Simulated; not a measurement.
## The substitutional impurity C_As in AlAs (F-43m) at charge −1

How does the lattice of AlAs (F-43m) respond to C_As at charge −1, and which states lie at the filling edge? The model is a cell of 54 host atoms with 1 As taken out and 1 C put in.

Main program and level: unnamed code; plane-wave PAW DFT, LDA; relaxation and single points of a defect supercell at fixed charge in a uniform background.

### Step 1. The starting structure

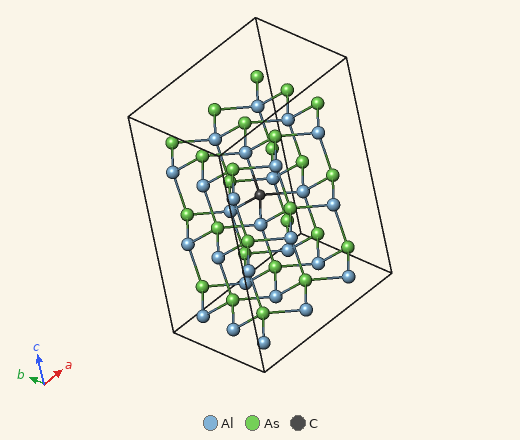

The cell as given, slightly off an axis (aluminium light blue, arsenic green, carbon dark grey).

The cell holds 54 atoms: 27 Al, 26 As and 1 C. Its edges and angles: a = 11.941 Å, b = 11.941 Å, c = 11.941 Å, α = 60.0°, β = 60.0°, γ = 60.0°. It derives from AlAs (space group F-43m). Nearest the centre at fractional (0.083, 0.750, 0.750): C18 at 0.00 Å, Al5 at 2.44 Å, Al17 at 2.44 Å, Al35 at 2.44 Å, Al13 at 2.44 Å, As16 at 3.98 Å, As12 at 3.98 Å, As30 at 3.98 Å. The cell carries charge −1.

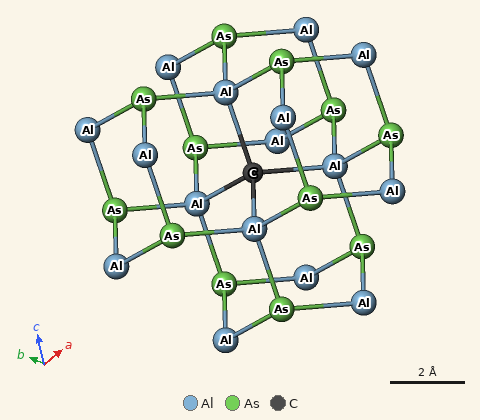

The atoms within 5 Å of the centre.

As a file:

```xyz
54
Lattice="0.0000 8.4435 8.4435 8.4435 0.0000 8.4435 8.4435 8.4435 0.0000" Properties=species:S:1:pos:R:3 pbc="T T T"
Al    0.0000    0.0000    0.0000
As    1.4073    1.4073    1.4073
Al    2.8145    2.8145    0.0000
As    4.2218    4.2218    1.4073
Al    5.6290    5.6290    0.0000
As    7.0363    7.0363    1.4073
Al    2.8145    0.0000    2.8145
As    4.2218    1.4073    4.2218
Al    5.6290    2.8145    2.8145
As    7.0363    4.2218    4.2218
Al    8.4435    5.6290    2.8145
As    9.8508    7.0363    4.2218
Al    5.6290    0.0000    5.6290
As    7.0363    1.4073    7.0363
Al    8.4435    2.8145    5.6290
As    9.8508    4.2218    7.0363
Al   11.2581    5.6290    5.6290
C    12.6653    7.0363    7.0363
Al    0.0000    2.8145    2.8145
As    1.4073    4.2218    4.2218
Al    2.8145    5.6290    2.8145
As    4.2218    7.0363    4.2218
Al    5.6290    8.4435    2.8145
As    7.0363    9.8508    4.2218
Al    2.8145    2.8145    5.6290
As    4.2218    4.2218    7.0363
Al    5.6290    5.6290    5.6290
As    7.0363    7.0363    7.0363
Al    8.4435    8.4435    5.6290
As    9.8508    9.8508    7.0363
Al    5.6290    2.8145    8.4435
As    7.0363    4.2218    9.8508
Al    8.4435    5.6290    8.4435
As    9.8508    7.0363    9.8508
Al   11.2581    8.4435    8.4435
As   12.6653    9.8508    9.8508
Al    0.0000    5.6290    5.6290
As    1.4073    7.0363    7.0363
Al    2.8145    8.4435    5.6290
As    4.2218    9.8508    7.0363
Al    5.6290   11.2581    5.6290
As    7.0363   12.6653    7.0363
Al    2.8145    5.6290    8.4435
As    4.2218    7.0363    9.8508
Al    5.6290    8.4435    8.4435
As    7.0363    9.8508    9.8508
Al    8.4435   11.2581    8.4435
As    9.8508   12.6653    9.8508
Al    5.6290    5.6290   11.2581
As    7.0363    7.0363   12.6653
Al    8.4435    8.4435   11.2581
As    9.8508    9.8508   12.6653
Al   11.2581   11.2581   11.2581
As   12.6653   12.6653   12.6653
```

Screening for the image-charge correction: ε∞ = 9.51, ε0 = 11.54, from a response run on this crystal (DFPT, PBEsol) at that run's own cell.

The cell's shortest repeat is 11.9 Å.

### Step 2. Relaxing the atoms, LDA

Random displacements of about 0.05 Å break the site symmetry at the start, so that the relaxation can reach a distorted minimum if there is one. Forces are taken at the zone centre alone. The cell holds 1 electron more than the neutral one, with a uniform background that keeps it neutral on the whole.

Contents of qm1.relax_smeared/input.yaml:

```yaml
crystal:
  lattice:
    - [0.0, 2.81451453, 2.81451453]
    - [2.81451453, 0.0, 2.81451453]
    - [2.81451453, 2.81451453, 0.0]
  atoms:
    - { symbol: Al, position: [0.0, 0.0, 0.0] }
    - { symbol: As, position: [0.25, 0.25, 0.25] }
  supercell: [3, 3, 3]
  defects: [{ substitution: { at: 17, symbol: C } }]
total_charge: -1
basis:
  ecutwfc: 420
  xc_grid: 2
hamiltonian:
  xc: lda
kpoints:
  mp_grid: { grid: [1, 1, 1] }
scf:
  occupations: { method: fermi_dirac, width: 0.01 }
  max_iter: 80
output:
  forces: true
  charged_corrections: { epsilon: 9.51, static_epsilon: 11.54 }
relax:
  f_tol: 0.01
  max_steps: 80
  random_displacement: { amplitude: 0.05, seed: 7 }
checkpoint:
  write: "../qm1.relax_smeared.run"
  compress: false
  write_wavefunctions: true
  write_every: 100000
```

Launch:

```console
dft run input.yaml --threads 4 --pin off --max-ram 7536MiB --backend cpu --events-out ev --progress --plain --runs-dir out
```

Numbers of over 12 decimals in the logs are rounded to 6 here.

What it wrote:

```text
[... repeated set-up lines and file paths are left out, and long positions are rounded to six places ...]
Engine: dft, aarch64-unknown-linux-gnu
Pseudopotentials: kind: paw
Pseudopotential: Al, paw, valence charge 3, recommended cutoff 420 eV (normal), Al.paw
Pseudopotential: As, paw, valence charge 15, recommended cutoff 420 eV (normal), As.paw
Pseudopotential: C, paw, valence charge 4, recommended cutoff 420 eV (normal), C.paw
Functional definition: SPW92
  exchange = slater_x
  correlation = pw_c
Crystal: 54 atoms, lattice volume = 1203.938 Å³
Basis set: ecut = 420 eV, 23505 PW (Γ), exchange–correlation on 160×160×160 points (8 copies of the dense FFT grid, shifted against one another)
Bands: 292, of which v1, the nominal top of the filled ones, is band 238 counted from 1 (237 counted from 0)
Symmetry: 1 space group operations
k-points: 1
Non-local potential: Al, projectors of the file, l = 0: 2, l = 1: 2, l = 2: 1
Non-local potential: As, projectors of the file, l = 0: 2, l = 1: 2, l = 2: 3, l = 3: 1
Non-local potential: C, projectors of the file, l = 0: 2, l = 1: 2, l = 2: 1
PAW form: soft (Blöchl's): semilocal exchange-correlation on the pseudo side does not see the compensation charge
PAW frozen core: Al, regenerated for the run's functional, and the local potential with it (the file was generated under x = pbe(κ = 0.804, μ = 0.219515), c = pbe(β = 0.066725))
PAW frozen core: As, regenerated for the run's functional, and the local potential with it (the file was generated under x = pbe(κ = 0.804, μ = 0.219515), c = pbe(β = 0.066725))
PAW frozen core: C, regenerated for the run's functional, and the local potential with it (the file was generated under x = pbe(κ = 0.804, μ = 0.219515), c = pbe(β = 0.066725))
PAW one-centre angular grid: Al, 110 points (default); XC on 64 Gauss nodes
PAW one-centre angular grid: As, 590 points (default); XC on 64 Gauss nodes
PAW one-centre angular grid: C, 110 points (default); XC on 64 Gauss nodes
Initial density: superposition of atomic densities (neutral atoms scaled as one to the charged cell's electrons: chi_scale 0, normalization atom), corrected by the library's trained network
Initial wavefunctions: pseudopotential atomic-orbital guess
Functional: x = slater, c = lda
SCF iter   1: F=—  HF=-138207.220067 eV  |F-HF|=—  |Δ(HF+E_count)|=         —  Δρ=6.50e-3  dr2=8.87e-1  ethr=1.77e-3  ⟨swp⟩=6.0  Hψ=1105  notcnv=0  defer=18
preconditioner: auto → Resta (q_TF=auto, 2.337 Å⁻¹)  ε∞=4.9  [insulator: Δε(μ)=1.383 eV  Ē_g=7.967 eV  σ=0.010 eV  W_gap=1.00  n_scr=258 (ndim 8)  ℏωp=15.7 eV  f_vac=0.004  D(μ)=0.00/eV (n_scr^D=0)  ε∞_Penn≈4.9]
SCF iter   2: F=—  HF=-138207.027542 eV  |F-HF|=—  |Δ(HF+E_count)|=   1.93e-1  Δρ=3.62e-3  dr2=1.39e-1  ethr=1.86e-4  ⟨swp⟩=2.0  Hψ=425  notcnv=0  defer=47
SCF iter   3: F=—  HF=-138206.990805 eV  |F-HF|=—  |Δ(HF+E_count)|=   3.67e-2  Δρ=1.61e-3  dr2=4.99e-2  ethr=2.93e-5  ⟨swp⟩=2.0  Hψ=334  notcnv=0  defer=47
SCF iter   4: F=—  HF=-138206.974910 eV  |F-HF|=—  |Δ(HF+E_count)|=   1.59e-2  Δρ=3.30e-4  dr2=2.19e-3  ethr=1.05e-5  ⟨swp⟩=3.0  Hψ=335  notcnv=0  defer=47
SCF iter   5: F=—  HF=-138206.974720 eV  |F-HF|=—  |Δ(HF+E_count)|=   1.90e-4  Δρ=1.31e-4  dr2=2.73e-4  ethr=4.60e-7  ⟨swp⟩=3.0  Hψ=574  notcnv=0  defer=47
SCF iter   6: F=—  HF=-138206.974653 eV  |F-HF|=—  |Δ(HF+E_count)|=   6.70e-5  Δρ=3.39e-5  dr2=2.13e-5  ethr=5.73e-8  ⟨swp⟩=2.0  Hψ=483  notcnv=0  defer=47
SCF iter   7: F=-138206.974651 eV  HF=-138206.974651 eV  |F-HF|=3.58e-7  |Δ(HF+E_count)|=   2.30e-6  Δρ=1.06e-5  dr2=1.87e-6  ethr=5.25e-10  ⟨swp⟩=3.0  Hψ=1020  notcnv=0
SCF 1 converged in 7 iterations: F = -138206.974651 eV  dr2 = 1.87e-6
  greatest PAW one-centre occupation: 0.999 electrons in one spin orbital (limit 2), on the As atom at site 13 (counted from 0), in its partial waves of l = 2
relax step   1: F+E_penalty+E_count = -138206.97465060 eV  Δ(F+E_penalty+E_count) = +0.000e0 eV  max|allowed force component| = 2.274e0 eV/Å  Δτ_max = 0.0000 Å  (7 SCF iters, dr2 threshold 2.50e-6 eV, accepted)
[... the SCF cycles and remarks between the steps are left out from here to the last step ...]
relax step   2: F+E_penalty+E_count = -138209.57387181 eV  Δ(F+E_penalty+E_count) = -2.599e0 eV  max|allowed force component| = 1.318e0 eV/Å  Δτ_max = 0.1994 Å  (6 SCF iters, dr2 threshold 1.00e-4 eV, accepted)
relax step   3: F+E_penalty+E_count = -138210.64064901 eV  Δ(F+E_penalty+E_count) = -1.067e0 eV  max|allowed force component| = 1.901e-1 eV/Å  Δτ_max = 0.1950 Å  (6 SCF iters, dr2 threshold 1.00e-4 eV, accepted)
relax step   4: F+E_penalty+E_count = -138210.68459118 eV  Δ(F+E_penalty+E_count) = -4.394e-2 eV  max|allowed force component| = 1.026e-1 eV/Å  Δτ_max = 0.0484 Å  (6 SCF iters, dr2 threshold 2.26e-6 eV, accepted)
relax step   5: F+E_penalty+E_count = -138210.69579694 eV  Δ(F+E_penalty+E_count) = -1.121e-2 eV  max|allowed force component| = 2.523e-2 eV/Å  Δτ_max = 0.0156 Å  (6 SCF iters, dr2 threshold 6.59e-7 eV, accepted)
SCF iter   1: F=—  HF=-138210.696345 eV  |F-HF|=—  |Δ(HF+E_count)|=         —  Δρ=1.40e-4  dr2=3.26e-4  ethr=1.21e-6  ⟨swp⟩=4.0  Hψ=589  notcnv=0  defer=47
SCF iter   2: F=—  HF=-138210.696280 eV  |F-HF|=—  |Δ(HF+E_count)|=   6.49e-5  Δρ=6.87e-5  dr2=9.29e-5  ethr=6.84e-8  ⟨swp⟩=2.0  Hψ=416  notcnv=0  defer=47
SCF iter   3: F=—  HF=-138210.696593 eV  |F-HF|=—  |Δ(HF+E_count)|=   3.14e-4  Δρ=2.98e-5  dr2=1.84e-5  ethr=1.95e-8  ⟨swp⟩=2.0  Hψ=327  notcnv=0  defer=47
SCF iter   4: F=—  HF=-138210.696588 eV  |F-HF|=—  |Δ(HF+E_count)|=   5.59e-6  Δρ=5.90e-6  dr2=8.13e-7  ethr=3.87e-9  ⟨swp⟩=2.0  Hψ=345  notcnv=0  defer=47
SCF iter   5: F=-138210.696588 eV  HF=-138210.696588 eV  |F-HF|=2.79e-8  |Δ(HF+E_count)|=   1.39e-7  Δρ=1.60e-6  dr2=5.32e-8  ethr=2.10e-11  ⟨swp⟩=2.0  Hψ=887  notcnv=0
SCF 6 converged in 5 iterations: F = -138210.696588 eV  dr2 = 5.32e-8
relax step   6: F+E_penalty+E_count = -138210.69658757 eV  Δ(F+E_penalty+E_count) = -7.906e-4 eV  max|allowed force component| = 8.582e-4 eV/Å  Δτ_max = 0.0038 Å  (5 SCF iters, accepted)
NSCF: frozen V_eff on 1 k-points
the band table was solved once a step of the walk had ended and its energy, with any forces and stress, was formed, with the checks that follow a solve (1128 applications of the Hamiltonian). They found nothing against the state; [...]
SCF converged after 5 iterations
Free energy (F): -138210.696588 eV
Harris-Foulkes:  -138210.696588 eV  (|F-HF|=2.79e-8)
Internal energy: -138210.696588 eV  (E = F + TS)
E sigma→0 (E₀):  -138210.696588 eV
Fermi energy:    7.031686 eV
--- Per-component energies (eV) ---
  E_band       = -6962.527101
  E_kinetic    = 3465.462887
  E_local      = -55605.065739  (includes V_loc(G=0)·N_el)
  E_nonlocal   = -16972.215730
  E_hartree    = 29668.756188
  E_xc         = -3176.703444
  E_vxc        = -2939.966350  (∫ρ·V_xc dr)
  E_paw        = -57676.450026  (= ΣΔE_a)
  E_vpaw       = 5751.755949  (= ΣTr[D̂ρ^β])
  E_aug_tail   = 0.000119  (compensation charges beyond the density's cutoff)
  E_ewald      = -37970.004003
  E_core_change = 55.523160  (= ΣΔE_core)
  E_smearing   = -0.000000  (= −TS)
  E_closure    = -0.000000  (closes the sum)
  E_deformation_potential = -12.981371  (in the stress; not in F)
  Σ components = -138210.696588   (vs F -138210.696588, Δ=0.00e0)
--- Forces (eV/Å), atoms counted from 1 ---
  atom   1  Al     0.00047640    -0.00005475    -0.00006348
  atom   2  As    -0.00000186     0.00001006     0.00009502
  [... 2 atoms left out ...]
  atom   5  Al     0.00036450    -0.00032031     0.00016879
  [... 2 atoms left out ...]
  atom   8  As    -0.00049868     0.00001280     0.00004593
  [... 4 atoms left out ...]
  atom  13  Al     0.00001392    -0.00004539    -0.00016064
  atom  14  As     0.00018840     0.00012316     0.00061634
  [... 2 atoms left out ...]
  atom  17  Al    -0.00023905    -0.00036997    -0.00022314
  atom  18  C      0.00006411     0.00019033    -0.00018762
  [... 16 atoms left out ...]
  atom  35  Al    -0.00006023     0.00016935     0.00002147
  [... 6 atoms left out ...]
  atom  42  As    -0.00010728    -0.00001619    -0.00085826
  [... 7 atoms left out ...]
  atom  50  As     0.00000711    -0.00068760     0.00009075
  [... 3 atoms left out ...]
  atom  54  As     0.00075282    -0.00001871    -0.00009225
  max |Σ_I F_I| component: 3.31e-6 eV/Å
--- Charged-cell corrections in eV (Makov–Payne, q = -1.000 e, ε = 11.540) ---
  F (periodic)     = -138210.696588  (uncorrected; the corrections below are reported, never added to it)
  E_corr1          = +0.169390  (monopole, q²α_M/2εL)
  F Makov-Payne    = -138210.527198  (F + E_corr1; no measured alignment; for a localised charge, not one spread in a band: unchecked)
  no potential alignment in this run, which stands beside a crystal: run the host's input off dft write-host-input, and read the two finished runs by dft place-levels (neither reads a slab, a wire or a sheet, whose cell leaves a vacuum)
--- Band table (eV) ---
  k-point 0: bands = ["-28.1793", "-28.1793", "-28.1791", "-28.1791", [... 284 left out ...] "11.2609", "11.2609", "12.0248", "12.0249"]
--- Relaxed structure (6 steps of the walk, 6 accepted, 0 SCFs on fresh bases) ---
  F+E_penalty+E_count = -138210.69658757 eV   max|allowed force component| = 8.582e-4 eV/Å
  atoms:
    - { symbol: Al, position: [0.001482, -0.000998, -0.001430] }
    - { symbol: As, position: [0.082321, 0.083945, 0.083517] }
    [... 2 atoms left out ...]
    - { symbol: Al, position: [0.013390, -0.041854, 0.680885] }
    [... 2 atoms left out ...]
    - { symbol: As, position: [0.081208, 0.425069, 0.078310] }
    [... 4 atoms left out ...]
    - { symbol: Al, position: [0.013388, 0.681315, -0.042284] }
    - { symbol: As, position: [0.081215, 0.749142, 0.078302] }
    [... 2 atoms left out ...]
    - { symbol: Al, position: [0.013392, 0.681316, 0.680886] }
    - { symbol: C, position: [0.082598, 0.750526, 0.750092] }
    [... 16 atoms left out ...]
    - { symbol: Al, position: [0.290220, 0.681322, 0.680884] }
    [... 6 atoms left out ...]
    - { symbol: As, position: [0.757144, 0.078744, 0.748716] }
    [... 7 atoms left out ...]
    - { symbol: As, position: [0.757141, 0.749139, 0.078312] }
    [... 3 atoms left out ...]
    - { symbol: As, position: [0.757146, 0.749146, 0.748711] }
```

Run time: 32 s. Hardware: 4 threads of Arm Neoverse V2, shared host; peak memory 1.3 GiB.

The steps of the relaxation:

```
step  energy less that of the first step (eV)  largest force component (eV/Å)
   1                                   0.0000                          2.2741
   2                                  -2.5992                          1.3178
   3                                  -3.6660                          0.1901
   4                                  -3.7099                          0.1026
   5                                  -3.7211                          0.0252
   6                                  -3.7219                          0.0009
```

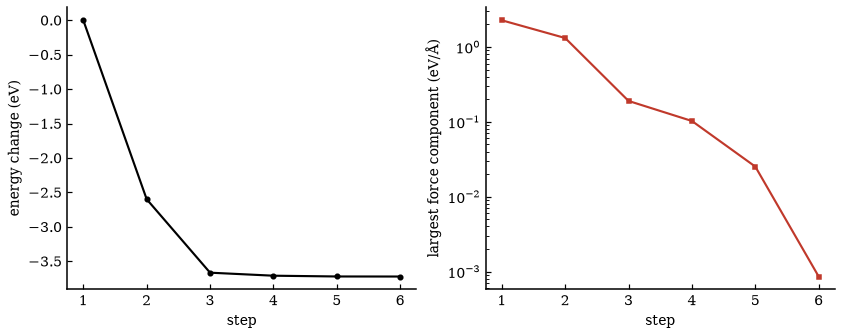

Energy and largest force along the relaxation.

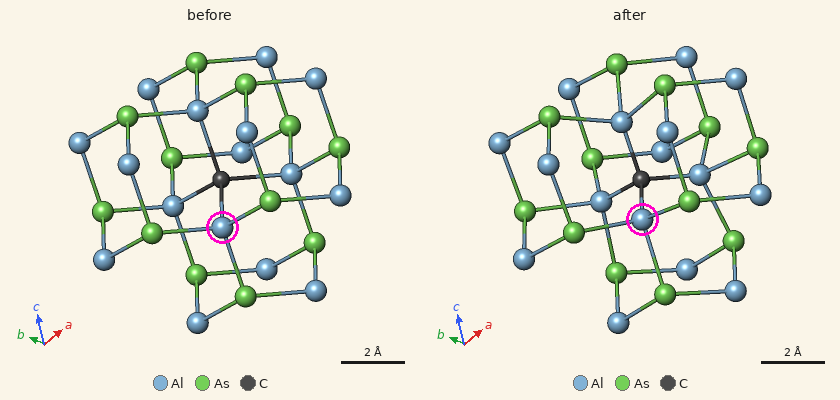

Before and after: the atoms that start within 5 Å of the centre. Al17, which moves most, is ringed if it is among them.

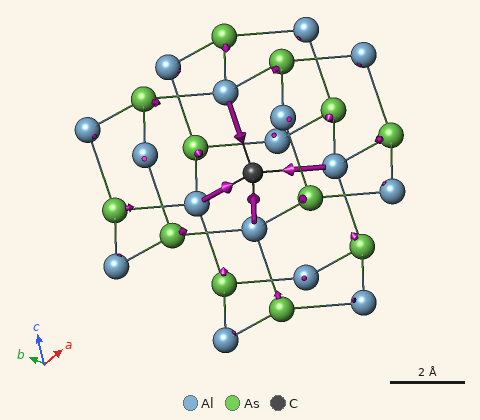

Displacements in the relaxation from the typed sites near the centre, exaggerated, the mean shift taken out; the longest in the cell stands for 0.41 Å.

The atoms that moved most (Å, from the sites as typed, ahead of the random displacement, the mean shift of all atoms taken out):

| atom | dx | dy | dz | length |
| --- | --- | --- | --- | --- |
| Al17 | 0.239 | 0.239 | 0.239 | 0.413 |
| Al5 | -0.239 | 0.239 | -0.239 | 0.413 |
| Al13 | -0.239 | -0.239 | 0.239 | 0.413 |
| Al35 | 0.239 | -0.239 | -0.238 | 0.413 |
| As54 | -0.023 | 0.055 | 0.055 | 0.081 |
| As14 | -0.055 | -0.055 | -0.023 | 0.081 |
| As30 | 0.055 | -0.055 | 0.023 | 0.081 |
| As42 | -0.055 | 0.055 | 0.023 | 0.081 |

The largest force component ends at 0.0009 eV/Å, within the tolerance of 0.01 eV/Å. The energy fell by 3.72 eV, counted from the randomly displaced start.

Neighbours of C18 at the end:

| atom | distance (Å) |
| --- | --- |
| Al5 | 2.024 |
| Al17 | 2.024 |
| Al35 | 2.024 |
| Al13 | 2.024 |
| As14 | 3.903 |
| As34 | 3.903 |
| As30 | 3.903 |
| As4 | 3.903 |
| As54 | 3.903 |
| As6 | 3.903 |
| As12 | 3.903 |
| As42 | 3.903 |
| As16 | 3.903 |
| As36 | 3.903 |
| As8 | 3.903 |
| As50 | 3.903 |

(Continued in part 2 of 2.)

[Logs are printed without paths, hosts, clocks, repeated set-up lines and the standing remarks that a program may print on its own settings, such as how far it seeks lower states.]

[Hosts, paths, dates, database ids (printed as entryN), source tags and the programs' standing remarks are cut or masked in the printed files.]

[A defect's name tells the site on which it was built; relaxed atoms can leave that site.]

[For some hosts the program warned that the k-mesh of the response run may be too coarse for force constants and the static dielectric constant; such warnings are not shown here.]
